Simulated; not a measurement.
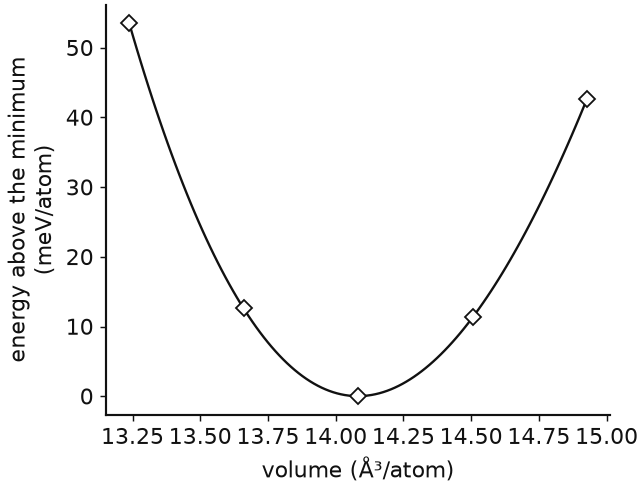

The picture above shows the energy above the minimum against volume for MoRu₅, space group P-62m (No. 189) (cell built by us, not taken from a database).

Starting cell:
```
CELL_PARAMETERS angstrom
4.75443 0.00000 0.00000
-2.37721 4.11745 0.00000
0.00000 0.00000 4.31633
ATOMIC_POSITIONS crystal
Mo 0.00000 0.00000 0.00000
Ru 0.33333 0.66667 0.00000
Ru 0.66667 0.33333 0.00000
Ru 0.66152 0.66152 0.50000
Ru 0.33848 0.00000 0.50000
Ru 0.00000 0.33848 0.50000
```

Calculation: third-order Birch-Murnaghan fit to density functional energies at scaled volumes of the given relaxed cell, shape and atoms relaxed at each volume; energies count from the fitted minimum; plane waves with PAW datasets, Γ-centred k mesh. Level: PBE, no spin polarisation.

- wave cutoff: 420 eV
- k mesh: 12×12×10
- occupations: Gaussian
- smearing width: 0.1 eV

From this curve and the settings, what does the calculation give for the pressure at the same points?

The pressure falls from 21.57 GPa at volume 13.238 Å³/atom to −15.25 GPa at 14.928 Å³/atom, and changes sign near 14.08 Å³/atom.

```csv
volume (Å³/atom),pressure (GPa)
13.238,21.57
13.660,9.87
14.083,0.01
14.505,-8.28
14.928,-15.25
```

Wall times with 6 atoms in the input, where recorded: PBE cell relaxation, 2.7 min; PBE fixed-volume relaxation (4 runs), 2.6 to 3.2 min each. They ran on one thread of Intel Xeon Platinum 8259CL (Skylake/Cascade Lake). This isn't a like-for-like benchmark. The hosts were shared, and the program was a development build.
